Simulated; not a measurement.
## SrMn2As2: which magnetic order is lowest

Does SrMn2As2 prefer parallel or opposed moments?

Main program and level: unnamed code; PBEsol; plane-wave spin-polarised DFT, collinear, default PAW files, self-consistent single point.

The experiments to compare with:

For SrMn2As2, trigonal, corrugated honeycomb Mn layers (Sn-flux-grown single crystal, equal domain populations assumed, 5 K), “Collinear antiferromagnetism in trigonal SrMn2As2 revealed by single-crystal neutron diffraction” (2016, arxiv:1605.02004) gives, by single-crystal neutron diffraction: moment (ordered moment per Mn, in the ab plane) 3.6 ± 0.2 μB [depends on averaging over magnetic domains with moments taken along high-symmetry …].

### 1. Set-up

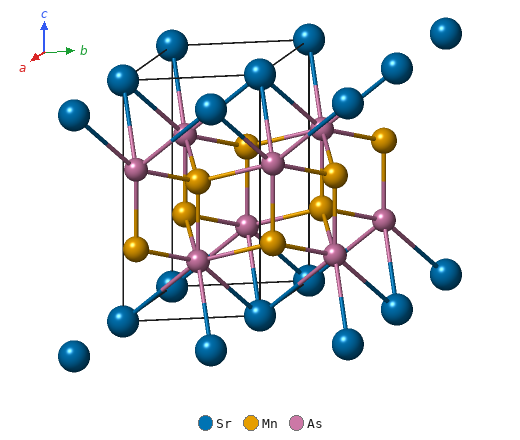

Start, viewed slightly off an axis; strontium blue, manganese orange, arsenic pink. 2×2×1 cells are drawn. Bonds to atoms that aren't drawn are left out. Some periodic images of atoms are drawn too.

### 2. Run 1 (ferro ++)

The density is converged from the given moments; the state reached depends on that start.

All moments start parallel, the simplest order.

File input.yaml:

```yaml
crystal:
  lattice:
    - [4.0763099881, 0.0, 0.0]
    - [-2.0381549941, 3.5301880034, 0.0]
    - [0.0, 0.0, 7.351467]
  atoms:
    - { symbol: Sr, position: [0.0, 0.0, 0.0] }
    - { symbol: Mn, position: [0.66666667, 0.33333333, 0.387683], spin: 3.5 }
    - { symbol: Mn, position: [0.33333333, 0.66666667, 0.612317], spin: 3.5 }
    - { symbol: As, position: [0.66666667, 0.33333333, 0.717957] }
    - { symbol: As, position: [0.33333333, 0.66666667, 0.282043] }
magnetization:
  spin_polarized: true
kpoints:
  mp_grid: { grid: [12, 12, 6] }
hamiltonian:
  xc: pbesol
scf:
  occupations: { method: fermi_dirac, width: 0.1 }
  lower_state_search: "off"
checkpoint:
  write: ground.run
  compress: false
  write_wavefunctions: false
  write_every: 100000
output:
  write_density: true
  write_potential: true
  elf: true
  volumetric_format: npy
```

The run is started by

```sh
dft run input.yaml --threads 4 --pin off --max-ram 15360MiB --backend cpu --events-out ev --progress --plain --runs-dir out
```

Numbers of over 12 decimals in the logs are rounded to 6 here.

Log:

```text
Engine: dft, aarch64-unknown-linux-gnu
Pseudopotentials: kind: paw
Pseudopotential: Sr, paw, valence charge 10, recommended cutoff 420 eV (normal), Sr.paw
Pseudopotential: Mn, paw, valence charge 15, recommended cutoff 420 eV (normal), Mn.paw
Pseudopotential: As, paw, valence charge 15, recommended cutoff 420 eV (normal), As.paw
Functional definition: PBEsol
  exchange = pbesol_x
  correlation = pbesol_c
Crystal: 5 atoms, lattice volume = 105.789 Å³
Basis set: ecut = 420 eV, 2053 PW (Γ)
Bands: 47, of which v1, the nominal top of the filled ones, is band 35 counted from 1 (34 counted from 0)
Symmetry: 12 space group operations
Space group: P-3m1 (ITA 164), of the structure as read, at distance tolerance 4.7e-5 Å
Magnetic group: BNS 164.85 (UNI 1315), of the structure as read, at distance tolerance 4.7e-5 Å
k-points: 100 of 864
Non-local potential: Sr, projectors of the file, l = 0: 3, l = 1: 2, l = 2: 2
Non-local potential: Mn, projectors of the file, l = 0: 3, l = 1: 2, l = 2: 3, l = 3: 1
Non-local potential: As, projectors of the file, l = 0: 2, l = 1: 2, l = 2: 3, l = 3: 1
PAW form: soft (Blöchl's): semilocal exchange-correlation on the pseudo side does not see the compensation charge
PAW frozen core: Sr, regenerated for the run's functional, and the local potential with it (the file was generated under x = pbe(κ = 0.804, μ = 0.219515), c = pbe(β = 0.066725))
PAW frozen core: Mn, regenerated for the run's functional, and the local potential with it (the file was generated under x = pbe(κ = 0.804, μ = 0.219515), c = pbe(β = 0.066725))
PAW frozen core: As, regenerated for the run's functional, and the local potential with it (the file was generated under x = pbe(κ = 0.804, μ = 0.219515), c = pbe(β = 0.066725))
PAW one-centre angular grid: Sr, 110 points (default); XC on 64 Gauss nodes
PAW one-centre angular grid: Mn, 590 points (default); XC on 64 Gauss nodes
PAW one-centre angular grid: As, 590 points (default); XC on 64 Gauss nodes
Initial density: superposition of atomic densities (chi_scale 0.1, normalization cell, long waves kept (reshape's long-wave potential 0.12 eV rms))
Starting moments: Σ|m| = 7 μB on 2 of 5 sites
Initial wavefunctions: pseudopotential atomic-orbital guess
Functional: x = pbesol(κ = 0.804, μ = 0.123457), c = pbesol(β = 0.046)
SCF iter   1: F=—  HF=-20859.404570 eV  |F-HF|=—  |Δ(HF+E_count)|=         —  Δρ=5.03e-2 (↑3.31e-2 ↓5.03e-2)  dr2=8.08e0  dr2_m=1.99e-1  M=5.755 μB ∫|m|=6.449 μB  β_m=0.30  ethr=3.10e-3  ⟨swp⟩=7.6  Hψ=41606  notcnv=0  defer=16
preconditioner: auto → Kerker (q_TF=auto, 2.547 Å⁻¹)  [metal: Δε(μ)=0.005 eV  Ē_g=9.512 eV  σ=0.100 eV  W_gap=0.01  n_scr=34 (ndim 8)  ℏωp=20.4 eV  f_vac=0.000  D(μ)=5.39/eV (n_scr^D=36)]
spin=Collinear: Kerker preconditioning applied to the charge; magnetization (m = ρ↑ − ρ↓) channel mixes plain (no charge-response kernel on spin).
SCF iter   2: F=—  HF=-20858.437950 eV  |F-HF|=—  |Δ(HF+E_count)|=   9.67e-1  Δρ=2.24e-2 (↑2.24e-2 ↓1.57e-2)  dr2=3.08e0  dr2_m=9.67e-2  M=6.216 μB ∫|m|=6.788 μB  β_m=0.30  ethr=3.10e-3  ⟨swp⟩=3.2  Hψ=17787  notcnv=0  defer=318
SCF iter   3: F=—  HF=-20858.179992 eV  |F-HF|=—  |Δ(HF+E_count)|=   2.58e-1  Δρ=1.55e-2 (↑1.42e-2 ↓1.55e-2)  dr2=1.56e0  dr2_m=7.87e-2  M=6.162 μB ∫|m|=6.751 μB  β_m=0.30  ethr=3.10e-3  ⟨swp⟩=2.1  Hψ=11488  notcnv=0  defer=325
Mixer restart at iter 3: flushing history
spin-set hold released at iteration 3 (the charge has settled, or the pull on large starting moments outlasts its swing): the magnetisation degrees of freedom join the quasi-Newton model from the next iteration; the mixer history was flushed
SCF iter   4: F=—  HF=-20858.036552 eV  |F-HF|=—  |Δ(HF+E_count)|=   1.43e-1  Δρ=1.21e-2 (↑1.19e-2 ↓1.21e-2)  dr2=1.02e0  dr2_m=5.78e-2  M=6.128 μB ∫|m|=6.713 μB  β_m=0.53  ethr=2.22e-3  ⟨swp⟩=2.0  Hψ=9988  notcnv=0  defer=327
SCF iter   5: F=—  HF=-20857.828631 eV  |F-HF|=—  |Δ(HF+E_count)|=   2.08e-1  Δρ=8.25e-3 (↑3.24e-3 ↓8.25e-3)  dr2=1.50e-1  dr2_m=1.00e-2  M=5.925 μB ∫|m|=6.527 μB  β_m=0.54  ethr=1.45e-3  ⟨swp⟩=3.5  Hψ=15249  notcnv=0  defer=329
SCF iter   6: F=—  HF=-20857.807922 eV  |F-HF|=—  |Δ(HF+E_count)|=   2.07e-2  Δρ=4.86e-3 (↑4.86e-3 ↓1.86e-3)  dr2=5.14e-2  dr2_m=4.63e-3  M=5.907 μB ∫|m|=6.484 μB  β_m=0.65  ethr=2.14e-4  ⟨swp⟩=2.3  Hψ=14785  notcnv=0  defer=345
SCF iter   7: F=—  HF=-20857.804652 eV  |F-HF|=—  |Δ(HF+E_count)|=   3.27e-3  Δρ=1.69e-3 (↑8.94e-4 ↓1.69e-3)  dr2=6.52e-3  dr2_m=8.43e-4  M=5.825 μB ∫|m|=6.404 μB  β_m=0.67  ethr=7.34e-5  ⟨swp⟩=1.6  Hψ=10993  notcnv=0  defer=337
SCF iter   8: F=—  HF=-20857.804131 eV  |F-HF|=—  |Δ(HF+E_count)|=   5.21e-4  Δρ=1.13e-3 (↑3.65e-4 ↓1.13e-3)  dr2=3.26e-3  dr2_m=2.36e-4  M=5.792 μB ∫|m|=6.370 μB  β_m=0.72  ethr=9.31e-6  ⟨swp⟩=2.0  Hψ=14043  notcnv=0  defer=336
SCF iter   9: F=—  HF=-20857.803942 eV  |F-HF|=—  |Δ(HF+E_count)|=   1.89e-4  Δρ=3.64e-4 (↑2.23e-4 ↓3.64e-4)  dr2=5.75e-4  dr2_m=9.79e-6  M=5.778 μB ∫|m|=6.352 μB  β_m=0.74  ethr=4.66e-6  ⟨swp⟩=2.0  Hψ=13072  notcnv=0  defer=336
SCF iter  10: F=—  HF=-20857.803922 eV  |F-HF|=—  |Δ(HF+E_count)|=   2.03e-5  Δρ=1.48e-4 (↑1.48e-4 ↓1.06e-4)  dr2=6.06e-5  dr2_m=9.18e-7  M=5.776 μB ∫|m|=6.349 μB  β_m=0.87  ethr=8.22e-7  ⟨swp⟩=2.0  Hψ=10100  notcnv=0  defer=336
SCF iter  11: F=—  HF=-20857.803925 eV  |F-HF|=—  |Δ(HF+E_count)|=   3.46e-6  Δρ=3.03e-5 (↑2.47e-5 ↓3.03e-5)  dr2=4.57e-6  dr2_m=3.05e-8  M=5.774 μB ∫|m|=6.348 μB  β_m=0.93  ethr=8.65e-8  ⟨swp⟩=2.0  Hψ=10464  notcnv=0  defer=336
SCF iter  12: F=—  HF=-20857.803926 eV  |F-HF|=—  |Δ(HF+E_count)|=   1.33e-7  Δρ=8.57e-6 (↑7.58e-6 ↓8.57e-6)  dr2=3.75e-7  dr2_m=2.71e-9  M=5.774 μB ∫|m|=6.348 μB  β_m=0.95  ethr=6.52e-9  ⟨swp⟩=1.9  Hψ=10262  notcnv=0  defer=336
SCF iter  13: F=—  HF=-20857.803926 eV  |F-HF|=—  |Δ(HF+E_count)|=   4.14e-8  Δρ=7.90e-6 (↑7.83e-6 ↓7.90e-6)  dr2=3.45e-7  dr2_m=4.21e-10  M=5.774 μB ∫|m|=6.348 μB  β_m=0.85  ethr=1.43e-10  ⟨swp⟩=10.7  Hψ=35079  notcnv=0
iter 14 met the thresholds in force, and the SCF goes on: an eigenvalue changes by 0.69 meV, over its tolerance of 0.50 meV (output.eigenvalues, Limitations)
SCF iter  14: F=-20857.803926 eV  HF=-20857.803926 eV  |F-HF|=3.01e-8  |Δ(HF+E_count)|=   2.84e-8  Δρ=2.27e-6 (↑1.75e-6 ↓2.27e-6)  dr2=3.53e-8  dr2_m=1.35e-10  M=5.774 μB ∫|m|=6.348 μB  β_m=0.93  ethr=1.43e-10  ⟨swp⟩=1.8  Hψ=21675  notcnv=0
SCF iter  15: F=-20857.803926 eV  HF=-20857.803926 eV  |F-HF|=6.72e-9  |Δ(HF+E_count)|=   2.56e-9  Δρ=1.17e-6 (↑1.17e-6 ↓9.84e-7)  dr2=6.98e-9  dr2_m=1.71e-11  M=5.774 μB ∫|m|=6.348 μB  ethr=5.05e-11  ⟨swp⟩=1.0  Hψ=19260  notcnv=0
SCF 1 converged in 15 iterations: F = -20857.803926 eV  dr2 = 6.98e-9
  greatest PAW one-centre occupation: 1.002 electrons in one spin orbital (limit 2), on the Mn atom at site 2 (counted from 0), in its partial waves of l = 1
SCF converged after 15 iterations
an eigenvalue changed by more than its tolerance at an iteration that met the thresholds in force, so the SCF went on 1 time: the last check found none over its tolerance
Magnetization: 5.7736 μB (37.8868 up, 32.1132 down)
Absolute magnetization: 6.3434 μB (∫|ρ↑−ρ↓|, with the PAW one-centre terms)
Spin contamination: 0.2183 ħ² per cell (⟨S²⟩ above its minimum at these occupations)
Per-site moments (μB) at R_I (Å): [(0.00799955, 1.293822), (2.728576, 1.001549), (2.728576, 1.001549), (-0.088953, 1.001549), (-0.088953, 1.001549)]
Free energy (F): -20857.803926 eV
Harris-Foulkes:  -20857.803926 eV  (|F-HF|=6.72e-9)
Internal energy: -20857.650160 eV  (E = F + TS)
E sigma→0 (E₀):  -20857.727043 eV
Entropy (-TS):   -0.153766 eV (-30.753 meV/atom)
Fermi energy:    10.773244 eV
--- Per-component energies (eV) ---
  E_band       = -1106.717115
  E_kinetic    = 1062.302171
  E_local      = -10019.965606  (includes V_loc(G=0)·N_el)
  E_nonlocal   = -638.638725
  E_hartree    = 4642.246017
  E_xc         = -553.860477
  E_vxc        = -609.109650  (∫ρ·V_xc dr)
  E_paw        = -8777.968171  (= ΣΔE_a)
  E_vpaw       = -185.804994  (= ΣTr[D̂ρ^β])
  E_aug_tail   = -0.000003  (compensation charges beyond the density's cutoff)
  E_ewald      = -6574.171872
  E_core_change = 2.406505  (= ΣΔE_core)
  E_smearing   = -0.153766  (= −TS)
  E_closure    = -0.000000  (closes the sum)
  Σ components = -20857.803926   (vs F -20857.803926, Δ=0.00e0)
--- Band table (eV; the first three rows and the last of 200) ---
  k-point 0 ↑: bands = [... 31 lower, 8.7221, 9.1701, 9.5633, 9.5633, 11.5282, 11.5282, 12.0607, 12.4205, ... 8 higher]
  k-point 1 ↑: bands = [... 31 lower, 8.7363, 9.1660, 9.5515, 9.5515, 11.4125, 11.5736, 11.5736, 12.6475, ... 8 higher]
  k-point 2 ↑: bands = [... 31 lower, 8.7652, 9.1581, 9.5275, 9.5275, 10.8696, 11.7074, 11.7074, 12.3187, ... 8 higher]
  k-point 99 ↓: bands = [... 31 lower, 10.7076, 10.8615, 10.8615, 11.6609, 12.0289, 12.0289, 12.5336, 12.5336, ... 8 higher]
```

Run time: 21 s. Hardware: 4 threads of Arm Neoverse V2, shared host; peak memory 0.9 GiB.

Site moment by atom:

```csv
atom,site moment (μB)
Sr1,0.01
Mn2,2.73
Mn3,2.73
As4,-0.09
As5,-0.09
```

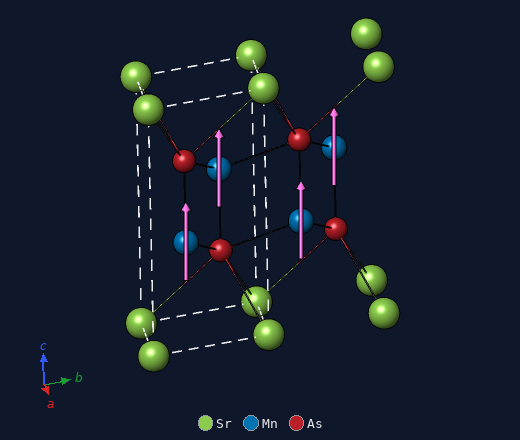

Site moment as arrows, the longest 2.73 μB. Up and down stand for the sign. Arrows give size and sign along the axis of quantisation, drawn up and down the page. Bonds to atoms that aren't drawn are left out. 1×2×1 cells are drawn. Some periodic images of atoms are drawn too.

The run ends ferromagnetic, with moments up to 2.73 μB.

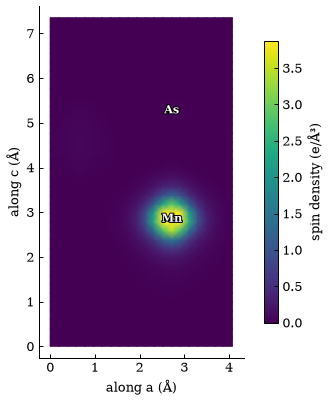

Spin density in the ac plane at fractional y = 0.333, with atoms of Mn and As within 0.2 Å of it.

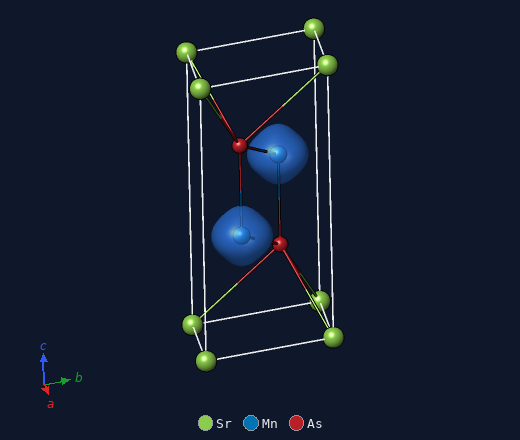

Surface of spin density = 0.31 e/Å³, which holds about 70 % of the integral of its size. Bonds to atoms that aren't drawn are left out.

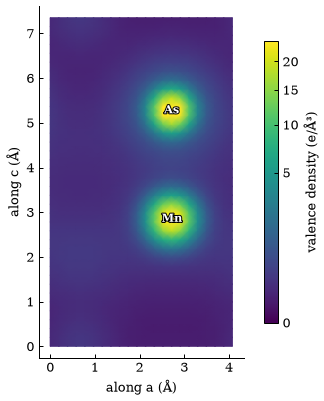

Valence density in the ac plane at fractional y = 0.333, with atoms of Mn and As within 0.2 Å of it. It is the smooth field of the valence electrons, not physical close to the nuclei. The colour scale is stretched toward low values.

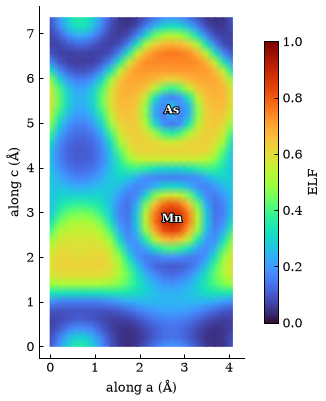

ELF in the ac plane at fractional y = 0.333, with atoms of Mn and As within 0.2 Å of it. It is the smooth field of the valence electrons, not physical close to the nuclei.

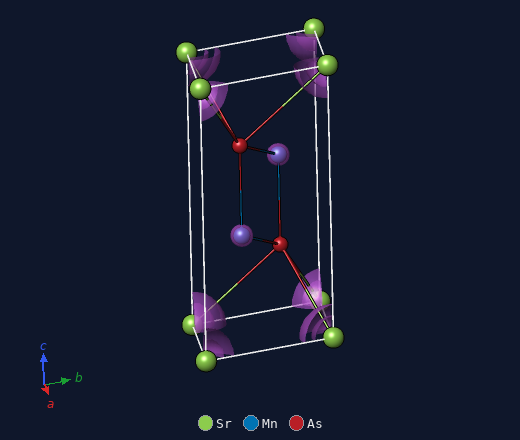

Surface of ELF = 0.82. Bonds to atoms that aren't drawn are left out.

### 3. Order 2, typed as antiferro +−

Now an order with opposed moments, at the same cutoff and smearing.

input.yaml, the sections that differ from step 2:

```yaml
crystal:
  lattice:
    - [4.0763099881, 0.0, 0.0]
    - [-2.0381549941, 3.5301880034, 0.0]
    - [0.0, 0.0, 7.351467]
  atoms:
    - { symbol: Sr, position: [0.0, 0.0, 0.0] }
    - { symbol: Mn, position: [0.66666667, 0.33333333, 0.387683], spin: 3.5 }
    - { symbol: Mn, position: [0.33333333, 0.66666667, 0.612317], spin: -3.5 }
    - { symbol: As, position: [0.66666667, 0.33333333, 0.717957] }
    - { symbol: As, position: [0.33333333, 0.66666667, 0.282043] }
# magnetization, kpoints, hamiltonian, scf, checkpoint: as in step 2
# output: removed
```

Log:

```text
[...]
Crystal: 5 atoms, lattice volume = 105.789 Å³
Basis set: ecut = 420 eV, 2053 PW (Γ)
Bands: 47, of which v1, the nominal top of the filled ones, is band 35 counted from 1 (34 counted from 0)
Symmetry: 6 space group operations
[...]
k-points: 100 of 864 (time reversal used)
[...]
Starting moments: Σ|m| = 7 μB on 2 of 5 sites
Starting magnetic order: antiferromagnet; an inversion exchanges its spin sublattices: spin-degenerate at every k-point
[...]
SCF iter   1: F=—  HF=-20859.726652 eV  |F-HF|=—  |Δ(HF+E_count)|=         —  Δρ=3.77e-2 (↑3.77e-2 ↓3.77e-2)  dr2=6.69e0  dr2_m=5.57e-2  M=-0.000 μB ∫|m|=6.855 μB  β_m=0.30  ethr=3.10e-3  ⟨swp⟩=7.2  Hψ=41743  notcnv=0  defer=71
[...]
SCF iter  15: F=-20858.289616 eV  HF=-20858.289616 eV  |F-HF|=2.54e-8  |Δ(HF+E_count)|=   4.32e-9  Δρ=2.45e-6 (↑2.14e-6 ↓2.45e-6)  dr2=3.03e-8  dr2_m=1.12e-10  M=-0.000 μB ∫|m|=7.535 μB  ethr=1.43e-10  ⟨swp⟩=2.0  Hψ=17127  notcnv=0
SCF 1 converged in 15 iterations: F = -20858.289616 eV  dr2 = 3.03e-8
[...]
SCF converged after 15 iterations
Magnetization: -0.0000 μB (35.0000 up, 35.0000 down)
Absolute magnetization: 7.5389 μB (∫|ρ↑−ρ↓|, with the PAW one-centre terms)
[...]
Per-site moments (μB) at R_I (Å): [(-5.869089597366253e-7, 1.293822), (3.262276, 1.001549), (-3.262295, 1.001549), (0.016658, 1.001549), (-0.016653, 1.001549)]
Free energy (F): -20858.289616 eV
[...]
Internal energy: -20858.210851 eV  (E = F + TS)
E sigma→0 (E₀):  -20858.250234 eV
Entropy (-TS):   -0.078765 eV (-15.753 meV/atom)
Fermi energy:    10.975851 eV
[...]
```

The job ended after 25 s (4 threads; peak memory 0.9 GiB; 97 s of CPU time).

Site moment by atom:

```csv
atom,site moment (μB)
Sr1,0.00
Mn2,3.26
Mn3,-3.26
As4,0.02
As5,-0.02
```

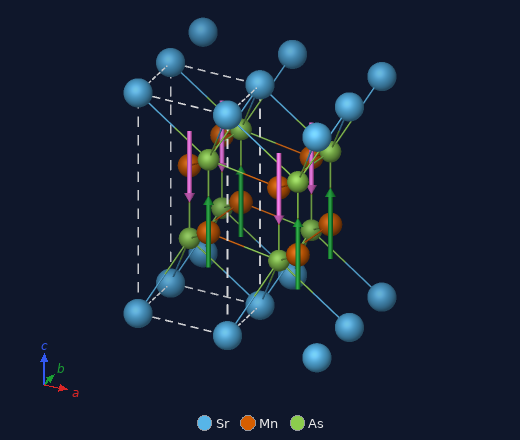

Site moment as arrows, the longest 3.26 μB. Up and down stand for the sign. Arrows give size and sign along the axis of quantisation, drawn up and down the page. The two directions have two colours. Bonds to atoms that aren't drawn are left out. 2×2×1 cells are drawn. Some periodic images of atoms are drawn too.

The run ends antiferromagnetic, with moments up to 3.26 μB, 97.1 meV an atom below the first run in free energy.

### 4. Order 3, typed as antiferro q=(0,0,1/2) +−−+

Wavevectors q are in fractions of the reciprocal vectors of the first cell as typed.

The cell is doubled to 10 atoms to hold this order.

input.yaml, the sections that differ from step 3:

```yaml
crystal:
  lattice:
    - [4.0763099881, 0.0, 0.0]
    - [-2.0381549941, 3.5301880034, 0.0]
    - [0.0, 0.0, 14.702934]
  atoms:
    - { symbol: Sr, position: [0.0, 0.0, 0.0] }
    - { symbol: Sr, position: [0.0, 0.0, 0.5] }
    - { symbol: Mn, position: [0.66666667, 0.33333333, 0.1938415], spin: 3.5 }
    - { symbol: Mn, position: [0.66666667, 0.33333333, 0.6938415], spin: -3.5 }
    - { symbol: Mn, position: [0.33333333, 0.66666667, 0.3061585], spin: -3.5 }
    - { symbol: Mn, position: [0.33333333, 0.66666667, 0.8061585], spin: 3.5 }
    - { symbol: As, position: [0.66666667, 0.33333333, 0.3589785] }
    - { symbol: As, position: [0.66666667, 0.33333333, 0.8589785] }
    - { symbol: As, position: [0.33333333, 0.66666667, 0.1410215] }
    - { symbol: As, position: [0.33333333, 0.66666667, 0.6410215] }
kpoints:
  mp_grid: { grid: [12, 12, 3] }
# magnetization, hamiltonian, scf, checkpoint: as in step 3
```

Log:

```text
[...]
Crystal: 10 atoms, lattice volume = 211.577 Å³
Basis set: ecut = 420 eV, 4129 PW (Γ)
Bands: 93, of which v1, the nominal top of the filled ones, is band 70 counted from 1 (69 counted from 0)
Symmetry: 12 space group operations
[...]
k-points: 50 of 432
[...]
Starting moments: Σ|m| = 14 μB on 4 of 10 sites
[...]
Per-site moments (μB) at R_I (Å): [(0.00387098, 1.293822), (-0.00387098, 1.293822), (3.269550, 1.001549), (-3.269550, 1.001549), (-3.269550, 1.001549), (3.269550, 1.001549), (0.015978, 1.001549), (-0.015978, 1.001549), (-0.015978, 1.001549), (0.015978, 1.001549)]
Free energy (F): -41716.541347 eV
[...]
Internal energy: -41716.388248 eV  (E = F + TS)
E sigma→0 (E₀):  -41716.464798 eV
Entropy (-TS):   -0.153099 eV (-15.310 meV/atom)
Fermi energy:    10.941702 eV
[...]
[key lines of the parts left out:]
SCF converged after 13 iterations
Magnetization: 0.0000 μB (70.0000 up, 70.0000 down)
```

The job ended after 14 s (4 threads; peak memory 1.5 GiB; 55 s of CPU time).

Site moment by atom:

```csv
atom,site moment (μB)
Sr1,0.00
Sr2,0.00
Mn3,3.27
Mn4,-3.27
Mn5,-3.27
Mn6,3.27
As7,0.02
As8,-0.02
As9,-0.02
As10,0.02
```

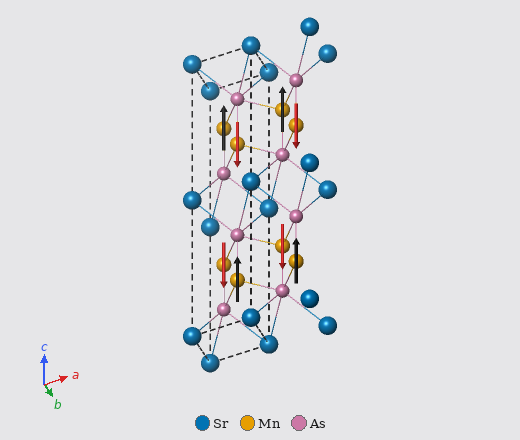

Site moment as arrows, the longest 3.27 μB. Up and down stand for the sign. Arrows give size and sign along the axis of quantisation, drawn up and down the page. The two directions have two colours. Bonds to atoms that aren't drawn are left out. 2×1×1 cells are drawn. Some periodic images of atoms are drawn too.

The run ends antiferromagnetic, with moments up to 3.27 μB, 93.3 meV an atom below the first run in free energy.

[end of part 1 of 2]

[Logs and program files are shortened in this print: banners, set-up blocks, solver, clock and traceback lines can be left out without a mark of their own.]

[Logs are printed without paths, hosts, clocks, repeated set-up lines and the standing remarks that a program may print on its own settings, such as how far it seeks lower states.]

[Hosts, paths, dates, database ids (printed as entryN), source tags and the programs' standing remarks are cut or masked in the printed files.]

[Where a cell is said to come from a database of computed structures, the database is the Materials Project.]
